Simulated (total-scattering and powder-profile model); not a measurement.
# Pair distribution function of LiVSi₂O₆

LiVSi₂O₆, monoclinic, space group C2/c (No. 15); a = 9.630 Å, b = 8.585 Å, c = 5.308 Å and β = 109.7°. G(r) = 4πr(ρ(r) − ρ₀) was simulated for X-rays from the atoms' positions and thermal motion, cut at Q = 22 Å⁻¹ as a measurement would be.

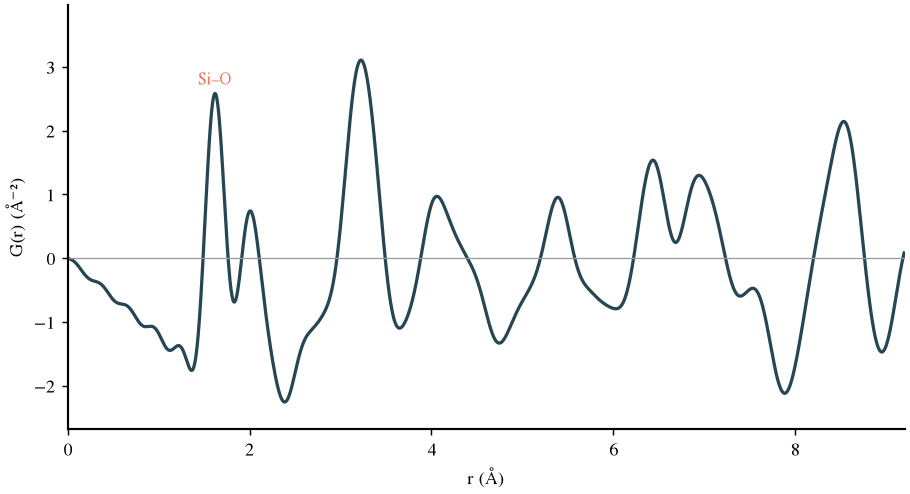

Si–O pairs make the first peak, at 1.62 Å. In the structure Si has four O neighbours at 1.59 to 1.63 Å. V–O pairs at 1.92 Å lie under the same peak or beside it. Next come Li–O pairs at 2.06 to 2.18 Å and V–O pairs at 2.07 Å. Below the first distance there are no pairs, so G(r) falls along −4πρ₀r, here with ρ₀ = 0.097 atoms/Å³; the ripples on that line and between the peaks come from the cut at Q = 22 Å⁻¹. With X-rays a pair counts by the product of its electrons: V–V weighs 59 times as much as Li–Li.
